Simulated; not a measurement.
## Cs2HgSe2 (Pbam): G0W0 under other settings

Aim: change settings of a G0W0 run on Cs2HgSe2 (Pbam) and see what moves.

Calculated with an electronic-structure code; G0W0 on PBE, plane waves, PAW; PAW set soft_1.

## (1) Starting point

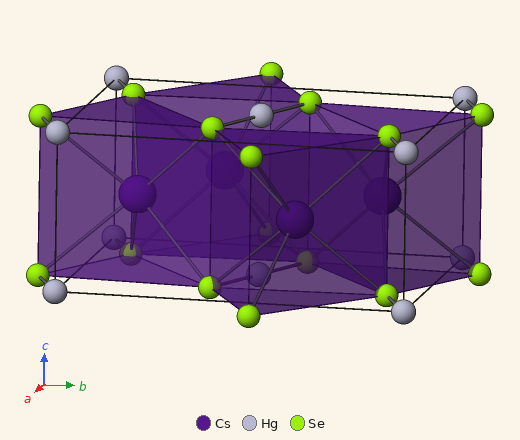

Start, viewed slightly off an axis; caesium purple, mercury light grey, selenium green. Some periodic images of atoms are drawn too.

As a file:

```cif
data_structure
_symmetry_space_group_name_H-M 'P 1'
_symmetry_Int_Tables_number 1
_cell_length_a 8.1849
_cell_length_b 10.3302
_cell_length_c 4.7112
_cell_angle_alpha 90.000
_cell_angle_beta 90.000
_cell_angle_gamma 90.000
_cell_volume 398.34
loop_
_atom_site_label
_atom_site_type_symbol
_atom_site_fract_x
_atom_site_fract_y
_atom_site_fract_z
_atom_site_occupancy
Cs1 Cs 0.39222 0.83311 0.50000 1
Cs2 Cs 0.60778 0.16689 0.50000 1
Cs3 Cs 0.89222 0.66689 0.50000 1
Cs4 Cs 0.10778 0.33311 0.50000 1
Hg5 Hg 0.50000 0.50000 0.00000 1
Hg6 Hg 0.00000 0.00000 0.00000 1
Se7 Se 0.23025 0.59445 0.00000 1
Se8 Se 0.76975 0.40555 0.00000 1
Se9 Se 0.73025 0.90555 0.00000 1
Se10 Se 0.26975 0.09445 0.00000 1
```

The cell and positions come from the Crystallography Open Database and are kept as given unless a step says otherwise. Spin-orbit coupling is left out unless a step names it.

## (2) The base run: 2×2×2 mesh, 904 empty bands, screening to 100 eV, PAW set soft_1 files

Now the one-shot GW correction: screening in the RPA, then the self-energy of the levels asked for. This step takes PAW set soft_1 files.

input.yaml reads:

```yaml
crystal:
  lattice:
    - [8.1849, 0.0, 0.0]
    - [0.0, 10.3302, 0.0]
    - [0.0, 0.0, 4.7112]
  atoms:
    - { symbol: Cs, position: [0.39222, 0.83311, 0.5] }
    - { symbol: Cs, position: [0.60778, 0.16689, 0.5] }
    - { symbol: Cs, position: [0.89222, 0.66689, 0.5] }
    - { symbol: Cs, position: [0.10778, 0.33311, 0.5] }
    - { symbol: Hg, position: [0.5, 0.5, 0.0] }
    - { symbol: Hg, position: [0.0, 0.0, 0.0] }
    - { symbol: Se, position: [0.23025, 0.59445, 0.0] }
    - { symbol: Se, position: [0.76975, 0.40555, 0.0] }
    - { symbol: Se, position: [0.73025, 0.90555, 0.0] }
    - { symbol: Se, position: [0.26975, 0.09445, 0.0] }
kpoints:
  mp_grid: { grid: [2, 2, 2] }
hamiltonian:
  xc: pbe
  pseudopotentials: { kind: paw, paw: { folder: soft_1 } }
scf:
  occupations: { method: fixed }
gw:
  n_empty_bands: 904
  ecut_chi: 100
  qp_bands: [v3, c3]
  qp_kpoints: band_edges
  screening: { model: contour_deformation }
```

On the command line:

```console
dft run input.yaml --threads 2 --pin off --max-ram 92160MiB --backend cuda --events-out ev --progress --plain --runs-dir out --devices 1 --max-vram 13GiB
```

Numbers of over 12 decimals in the logs are rounded to 6 here.

The program printed:

```text
GPUs: using 1 of 1 available (devices: 1).
Engine: dft, x86_64-unknown-linux-gnu
Pseudopotentials: kind: paw
Pseudopotential: Cs, paw, valence charge 9, recommended cutoff 420 eV (normal), soft_1/Cs.paw
Pseudopotential: Hg, paw, valence charge 20, recommended cutoff 420 eV (normal), soft_1/Hg.paw
Pseudopotential: Se, paw, valence charge 16, recommended cutoff 420 eV (normal), soft_1/Se.paw
Functional definition: PBE
  parameter kappa = 0.804
  parameter beta = 0.066725
  exchange = pbe_x(kappa = kappa, mu = beta*pi^2/3)
  correlation = pbe_c(beta = beta)
device memory: the entry about to start is reckoned to put 3.5 GiB on a device that reports 41.9 GiB free (of which the cap on the GPU budget leaves the run 13.0 GiB)
GPU FFT provider: cuFFT
GPU libraries: cuBLAS 13.8.2, cuFFT 12.4.0, cuSOLVER 12.3.4
Crystal: 10 atoms, lattice volume = 398.340 Å³
Basis set: ecut = 420 eV, 7743 PW (Γ)
Bands: 84, of which v1, the nominal top of the filled ones, is band 70 counted from 1 (69 counted from 0)
Symmetry: 8 space group operations
Space group: Pbam (ITA 55), of the structure as read, at distance tolerance 7.4e-5 Å
k-points: 8
Non-local potential: Cs, projectors of the file, l = 0: 3, l = 1: 2, l = 2: 2, l = 3: 2
Non-local potential: Hg, projectors of the file, l = 0: 3, l = 1: 2, l = 2: 2, l = 3: 1
Non-local potential: Se, projectors of the file, l = 0: 2, l = 1: 2, l = 2: 3, l = 3: 1
PAW form: soft (Blöchl's): semilocal exchange-correlation on the pseudo side does not see the compensation charge
PAW one-centre angular grid: Cs, 194 points (default); XC on 64 Gauss nodes
PAW one-centre angular grid: Hg, 590 points (default); XC on 64 Gauss nodes
PAW one-centre angular grid: Se, 590 points (default); XC on 64 Gauss nodes
Initial density: superposition of atomic densities (chi_scale 0.1, normalization cell, long waves kept (reshape's long-wave potential 0.00 eV rms))
Initial wavefunctions: pseudopotential atomic-orbital guess
GPU buffer pool allocated for 138240 grid points (all kernels)
GPU transforms: local potential and band sums: pruned to the plane-wave sphere, on 60×72×32
Functional: x = pbe(κ = 0.804, μ = 0.219515), c = pbe(β = 0.066725)
SCF iter   1: F=—  HF=-72205.524115 eV  |F-HF|=—  |Δ(HF+E_count)|=         —  Δρ=4.02e-2  dr2=1.60e1  ethr=3.10e-3  ⟨swp⟩=4.5  Hψ=2039  notcnv=0  defer=82
preconditioner: auto → Resta (q_TF=auto, 2.292 Å⁻¹)  ε∞=3.9  [insulator: Δε(μ)=1.864 eV  Ē_g=9.449 eV  n_scr=76 (ndim 8)  ℏωp=16.2 eV  f_vac=0.021  ε∞_Penn≈3.9]
SCF iter   2: F=—  HF=-72201.080603 eV  |F-HF|=—  |Δ(HF+E_count)|=    4.44e0  Δρ=1.74e-2  dr2=2.88e0  ethr=3.10e-3  ⟨swp⟩=3.0  Hψ=1291  notcnv=0  defer=83
[...]
NSCF: frozen V_eff on 8 k-points
[...]
device memory: the entry about to start is reckoned to put 6.7 GiB on a device that reports 41.9 GiB free (of which the cap on the GPU budget leaves the run 13.0 GiB)
NSCF: frozen V_eff on 8 k-points
G₀W₀ screening: q 1/8
[... further progress lines ...]
SCF converged after 10 iterations
Free energy (F): -72199.821821 eV
Harris-Foulkes:  -72199.821821 eV  (|F-HF|=1.56e-8)
Internal energy: -72199.821821 eV  (E = F + TS)
E sigma→0 (E₀):  -72199.821821 eV
Fermi energy:    5.189591 eV
--- Per-component energies (eV) ---
  E_band       = -2929.664330
  E_kinetic    = 2174.996887
  E_local      = -22305.966395  (includes V_loc(G=0)·N_el)
  E_nonlocal   = -1162.263395
  E_hartree    = 10736.487843
  E_xc         = -1484.191039
  E_vxc        = -1417.353378  (∫ρ·V_xc dr)
  E_paw        = -48675.725778  (= ΣΔE_a)
  E_vpaw       = -1692.053708  (= ΣTr[D̂ρ^β])
  E_aug_tail   = -0.000543  (compensation charges beyond the density's cutoff)
  E_ewald      = -11483.159401
  E_smearing   = -0.000000  (= −TS)
  E_closure    = -0.000000  (closes the sum)
  Σ components = -72199.821821   (vs F -72199.821821, Δ=0.00e0)
--- Band table (eV; the first three rows and the last of 8) ---
  k-point 0: bands = [... 66 lower, 4.8476, 5.0046, 5.1275, 5.1627, 7.1886, 8.0391, 8.3098, 8.8803, ... 10 higher]
  k-point 1: bands = [... 66 lower, 4.4876, 4.6092, 4.6477, 4.8847, 7.9787, 8.0120, 8.0447, 8.1821, ... 10 higher]
  k-point 2: bands = [... 66 lower, 4.6769, 4.6769, 5.1537, 5.1537, 7.6613, 7.6613, 8.6382, 8.6382, ... 10 higher]
  k-point 7: bands = [... 66 lower, 4.5122, 4.5122, 5.0915, 5.0915, 7.5756, 7.5756, 8.3619, 8.3619, ... 10 higher]
--- G₀W₀: contour deformation, 7 samples at zero and on the imaginary axis and 1 off it, 8 q-points, 904 empty bands' worth ---
  eigenvalues of the whole cell's RPA ε∞ on this k-mesh (on a slab, of 1 + 4πα/V) = 3.6321, 3.6757, 4.6397; static W/v taken at q = 0 is 0.255629
  gw.qp_kpoints: band_edges: 8 of 8 stored k-points solved, in 1 pass; an edge of the gap read off the rows below is read off those points alone
    ik  band        ε_KS         Σx   Σc(E_QP)       V_xc       Z   E_QP_lin       E_QP  E_QP is
     0    68      5.0046   -17.5454     2.0715   -14.5410  0.7488     4.0483     4.0716  root
     0    69      5.1275   -17.5842     2.1744   -14.4495  0.7479     4.1423     4.1672  root
     0    70      5.1627   -17.7424     2.1788   -14.6022  0.7484     4.1768     4.2014  root
     0    71      7.1886    -9.4500    -2.9376   -12.8546  0.8016     7.6585     7.6556  root
     0    72      8.0391    -5.1299    -3.1530    -8.5521  0.8071     8.3095     8.3083  root
     0    73      8.3098   -10.6310    -3.2780   -14.5726  0.7837     8.9819     8.9734  root
     1    68      4.6092   -16.9703     2.1306   -13.8632  0.7452     3.6017     3.6328  root
     1    69      4.6477   -17.1496     2.1257   -14.0435  0.7465     3.6369     3.6674  root
[...]
7    70      5.0915   -17.5694     2.0374   -14.6044  0.7502     4.1414     4.1640  root
     7    71      7.5756    -5.0034    -3.0860    -8.3406  0.8075     7.8279     7.8269  root
     7    72      7.5756    -5.0034    -3.0860    -8.3406  0.8075     7.8279     7.8269  root
     7    73      8.3619   -10.3770    -3.3327   -14.3978  0.7856     9.0591     9.0499  root
```

Run time: 44 s. Hardware: 1 × NVIDIA H100 80GB HBM3 (shared by 6 runs) with 2 threads of AMD EPYC 7R13 (Zen 3), shared host; peak memory 3.6 GiB; 60 s of CPU time.

Numbers from this step:

| Item | Value |
| --- | --- |
| bands summed | 974 |
| RPA ε∞ on this mesh (eigenvalues) | 3.632, 3.676, 4.640 |
| plane waves in the screening matrix | 923 |
| q-points in the mesh | 8 |
| G0W0 gap on the mesh | 3.420 eV |
| k of the valence top | -0.5, 0, 0 |
| k of the conduction bottom | 0, 0, 0 |
| starting gap on the mesh | 1.999 eV |
| Z at the valence top | 0.7492 |
| Z at the conduction bottom | 0.8016 |
| least direct G0W0 gap on the computed points | 3.454 eV |

The gap on the mesh goes from 2.00 eV to 3.42 eV, a correction of +1.42 eV. Between the two edge states, bare exchange in place of the xc potential would open the gap by 6.52 eV, and correlation takes back 5.10 eV.

## (3) Variant: potentials

Other atomic data (norm-conserving) test the pseudisation: the cutoff goes from 420 to 1170.09 eV, with the same valence electrons.

This step: G0W0 on PBE, plane waves, norm-conserving pseudopotentials.

Edit input.yaml of step 2 so:

```diff
@@ -20,3 +20,3 @@
   xc: pbe
-  pseudopotentials: { kind: paw, paw: { folder: soft_1 } }
+  pseudopotentials: { kind: nc }
 scf:
```

The program printed:

```text
GPUs: using 1 of 1 available (devices: 1).
[...]
GPU FFT provider: cuFFT
GPU libraries: cuBLAS 13.8.2, cuFFT 12.4.0, cuSOLVER 12.3.4
Crystal: 10 atoms, lattice volume = 398.340 Å³
Basis set: ecut = 1170.089609 eV, 36187 PW (Γ)
Bands: 84, of which v1, the nominal top of the filled ones, is band 70 counted from 1 (69 counted from 0)
[... 1 set-up line left out ...]
[...]
k-points: 8
[...]
GPU buffer pool allocated for 622080 grid points (all kernels)
[...]
SCF iter   1: F=—  HF=-24816.256105 eV  |F-HF|=—  |Δ(HF+E_count)|=         —  Δρ=4.52e-2  dr2=1.87e1  ethr=3.10e-3  ⟨swp⟩=5.5  Hψ=2248  notcnv=0  defer=92
[...]
SCF iter   9: F=-24809.212347 eV  HF=-24809.212347 eV  |F-HF|=6.13e-8  |Δ(HF+E_count)|=   7.55e-7  Δρ=5.34e-6  dr2=8.98e-8  ethr=7.14e-11  ⟨swp⟩=19.0  Hψ=5270  notcnv=0
SCF 1 converged in 9 iterations: F = -24809.212347 eV  dr2 = 8.98e-8
[...]
0    68      5.2584   -17.5303     2.0801   -14.5313  0.7487     4.3168     4.3394  root
     0    69      5.3812   -17.5636     2.1846   -14.4320  0.7479     4.4100     4.4341  root
     0    70      5.4164   -17.7230     2.1888   -14.5863  0.7484     4.4446     4.4685  root
     0    71      7.4313    -9.4569    -2.9340   -12.8614  0.8015     7.9048     7.9019  root
     0    72      8.2914    -5.0992    -3.1559    -8.5249  0.8070     8.5624     8.5613  root
     0    73      8.5504   -10.6204    -3.2726   -14.5672  0.7836     9.2335     9.2246  root
     1    68      4.8634   -16.9485     2.1377   -13.8463  0.7451     3.8685     3.8988  root
     1    69      4.9019   -17.1278     2.1322   -14.0268  0.7464     3.9035     3.9333  root
[...]
7    70      5.3454   -17.5494     2.0463   -14.5889  0.7502     4.4094     4.4312  root
     7    71      7.8266    -4.9774    -3.0867    -8.3156  0.8074     8.0791     8.0781  root
     7    72      7.8266    -4.9774    -3.0867    -8.3156  0.8074     8.0791     8.0781  root
     7    73      8.6031   -10.3562    -3.3277   -14.3829  0.7855     9.3118     9.3022  root
[key lines of the parts left out:]
SCF converged after 9 iterations
Free energy (F): -24809.212347 eV
Fermi energy:    5.443421 eV
```

It took 80 s on 1 × NVIDIA H100 80GB HBM3 (shared by 6 runs) with 2 threads; peak memory 8.1 GiB.

The G0W0 gap on the mesh is 3.398 eV.

Against the base:

```
setting            base          variant
  files  PAW set soft_1  norm-conserving
```

```
                                    quantity  variant   base
                    starting gap on the mesh    1.988  1.999
                        G0W0 gap on the mesh    3.398  3.420
least direct G0W0 gap on the computed points    3.433  3.454
                        Z at the valence top    0.749  0.749
                  Z at the conduction bottom    0.802  0.802
```

## (4) Variant: potentials

This step: G0W0 on PBE, plane waves, PAW.

Edit input.yaml of step 3 so:

```diff
@@ -20,3 +20,3 @@
   xc: pbe
-  pseudopotentials: { kind: nc }
+  pseudopotentials: { kind: paw, source: dft }
 scf:
```

The program printed:

```text
GPUs: using 1 of 1 available (devices: 1).
[...]
GPU FFT provider: cuFFT
GPU libraries: cuBLAS 13.8.2, cuFFT 12.4.0, cuSOLVER 12.3.4
Crystal: 10 atoms, lattice volume = 398.340 Å³
Basis set: ecut = 690 eV, 16379 PW (Γ)
Bands: 84, of which v1, the nominal top of the filled ones, is band 70 counted from 1 (69 counted from 0)
[... 1 set-up line left out ...]
[...]
k-points: 8
[...]
GPU buffer pool allocated for 291600 grid points (all kernels)
[...]
SCF iter   1: F=—  HF=-72370.705836 eV  |F-HF|=—  |Δ(HF+E_count)|=         —  Δρ=4.02e-2  dr2=1.66e1  ethr=3.10e-3  ⟨swp⟩=13.0  Hψ=3124  notcnv=0  defer=102
[...]
SCF iter  10: F=-72364.466655 eV  HF=-72364.466655 eV  |F-HF|=1.64e-8  |Δ(HF+E_count)|=   2.43e-7  Δρ=1.96e-6  dr2=2.12e-8  ethr=7.14e-11  ⟨swp⟩=40.6  Hψ=7630  notcnv=0
SCF 1 converged in 10 iterations: F = -72364.466655 eV  dr2 = 2.12e-8
[...]
0    68      5.2914   -17.5387     2.0686   -14.5344  0.7488     4.3323     4.3558  root
     0    69      5.4140   -17.5775     2.1717   -14.4424  0.7479     4.4256     4.4506  root
     0    70      5.4492   -17.7359     2.1760   -14.5954  0.7485     4.4599     4.4847  root
     0    71      7.4770    -9.4431    -2.9425   -12.8448  0.8016     7.9389     7.9361  root
     0    72      8.3249    -5.1228    -3.1569    -8.5460  0.8071     8.5923     8.5911  root
     0    73      8.5980   -10.6241    -3.2829   -14.5625  0.7837     9.2618     9.2535  root
     1    68      4.8958   -16.9625     2.1281   -13.8556  0.7452     3.8859     3.9171  root
     1    69      4.9343   -17.1416     2.1229   -14.0358  0.7465     3.9206     3.9513  root
[...]
7    70      5.3781   -17.5624     2.0345   -14.5972  0.7502     4.4248     4.4474  root
     7    71      7.8610    -4.9977    -3.0894    -8.3351  0.8075     8.1100     8.1090  root
     7    72      7.8610    -4.9977    -3.0894    -8.3351  0.8075     8.1100     8.1090  root
     7    73      8.6500   -10.3694    -3.3371   -14.3869  0.7856     9.3395     9.3305  root
[key lines of the parts left out:]
SCF converged after 10 iterations
Free energy (F): -72364.466655 eV
Fermi energy:    5.476206 eV
```

Wall time 65 s (1 × NVIDIA H100 80GB HBM3 (shared by 6 runs) with 2 threads); peak memory 5.2 GiB; 1.7 min of CPU time.

The G0W0 gap on the mesh is 3.417 eV.

Against the base:

```
setting            base   variant
  files  PAW set soft_1  hard PAW
```

```
                                    quantity  variant   base
                    starting gap on the mesh    2.001  1.999
                        G0W0 gap on the mesh    3.417  3.420
least direct G0W0 gap on the computed points    3.451  3.454
                        Z at the valence top    0.749  0.749
                  Z at the conduction bottom    0.802  0.802
```

## (5) Variant: frequency model

A plasmon pole stands in for the full frequency dependence of the screening; this run shows what that costs in accuracy.

This step: G0W0 on PBE, plane waves, PAW; PAW set soft_1.

Edit input.yaml of step 4 so:

```diff
@@ -20,3 +20,3 @@
   xc: pbe
-  pseudopotentials: { kind: paw, source: dft }
+  pseudopotentials: { kind: paw, paw: { folder: soft_1 } }
 scf:
@@ -28,2 +28,2 @@
   qp_kpoints: band_edges
-  screening: { model: contour_deformation }
+  screening: { model: godby_needs }
```

The program printed:

```text
GPUs: using 1 of 1 available (devices: 1).
[...]
GPU FFT provider: cuFFT
GPU libraries: cuBLAS 13.8.2, cuFFT 12.4.0, cuSOLVER 12.3.4
Crystal: 10 atoms, lattice volume = 398.340 Å³
Basis set: ecut = 420 eV, 7743 PW (Γ)
Bands: 84, of which v1, the nominal top of the filled ones, is band 70 counted from 1 (69 counted from 0)
[... 1 set-up line left out ...]
[...]
k-points: 8
[...]
GPU buffer pool allocated for 138240 grid points (all kernels)
[...]
SCF iter   1: F=—  HF=-72205.524115 eV  |F-HF|=—  |Δ(HF+E_count)|=         —  Δρ=4.02e-2  dr2=1.60e1  ethr=3.10e-3  ⟨swp⟩=4.5  Hψ=2039  notcnv=0  defer=82
[...]
SCF iter  10: F=-72199.821821 eV  HF=-72199.821821 eV  |F-HF|=1.56e-8  |Δ(HF+E_count)|=   3.14e-7  Δρ=1.41e-6  dr2=1.62e-8  ethr=7.14e-11  ⟨swp⟩=14.5  Hψ=3086  notcnv=0
SCF 1 converged in 10 iterations: F = -72199.821821 eV  dr2 = 1.62e-8
[...]
0    68      5.0046   -17.5454     2.0395   -14.5410  0.7844     4.0333     4.0397  root
     0    69      5.1275   -17.5842     2.1415   -14.4495  0.7838     4.1268     4.1344  root
     0    70      5.1627   -17.7424     2.1479   -14.6022  0.7839     4.1634     4.1705  root
     0    71      7.1886    -9.4500    -2.9088   -12.8546  0.8223     7.6857     7.6844  root
     0    72      8.0391    -5.1299    -3.1603    -8.5521  0.8326     8.3014     8.3010  root
     0    73      8.3098   -10.6310    -3.2044   -14.5726  0.8082     9.0459     9.0469  root
     1    68      4.6092   -16.9703     2.0622   -13.8632  0.7955     3.5459     3.5644  root
     1    69      4.6477   -17.1496     2.0619   -14.0435  0.7974     3.5819     3.6036  root
[...]
7    70      5.0915   -17.5694     2.0075   -14.6044  0.7849     4.1288     4.1340  root
     7    71      7.5756    -5.0034    -3.0882    -8.3406  0.8328     7.8251     7.8246  root
     7    72      7.5756    -5.0034    -3.0882    -8.3406  0.8328     7.8251     7.8246  root
     7    73      8.3619   -10.3770    -3.2624   -14.3978  0.8097     9.1201     9.1202  root
[key lines of the parts left out:]
SCF converged after 10 iterations
Free energy (F): -72199.821821 eV
Fermi energy:    5.189591 eV
```

It took 2.9 min on 1 × NVIDIA H100 80GB HBM3 (shared by 6 runs) with 2 threads; peak memory 3.5 GiB; 4.7 min of CPU time.

The G0W0 gap on the mesh is 3.475 eV.

Against the base:

```
        setting                 base       variant
frequency model  contour deformation  plasmon pole
```

```
                                    quantity  variant   base
                    starting gap on the mesh    1.999  1.999
                        G0W0 gap on the mesh    3.475  3.420
least direct G0W0 gap on the computed points    3.514  3.454
                        Z at the valence top    0.784  0.749
                  Z at the conduction bottom    0.822  0.802
```

## (6) Outcome

```yaml
base: 3.42 eV, 44 s
potentials: 3.40 eV, 80 s
potentials: 3.42 eV, 65 s
frequency_model: 3.47 eV, 2.9 min
```

In words: Potentials: the gap moves by −0.02 eV (the plane-wave cutoff goes from 420 to 1170.09 eV). Potentials: the gap moves by −0.003 eV (the plane-wave cutoff goes from 420 to 690 eV). Frequency model: the gap moves by +0.05 eV and the time by a factor of 3.9. All runs here use a coarse mesh and modest cutoffs; they test settings and are not final values. The 2×2×2 mesh is coarse for this cell (its supercell is 9 Å along the shortest edge). The RPA ε∞ on it, from the PBE start, is 3.63, 3.68 and 4.64; such meshes misread the long-range screening, most where the gap is narrow. The many-body steps are scalar-relativistic: spin-orbit coupling is not in them.

[Paths, hosts, dates, memory and timing lines, banners, echoed tables and standing remarks are left out of the program output.]

[Logs are printed without paths, hosts, clocks, repeated set-up lines and the standing remarks that a program may print on its own settings, such as how far it seeks lower states.]

[Runs of the session that timed out or met a known fault of the program may be left out.]

[Cells called generated may have been cut or substituted from an entry of the Crystallography Open Database or the Materials Project.]

[Hosts, paths, dates, database ids (printed as entryN), source tags and the programs' standing remarks are cut or masked in the printed files.]
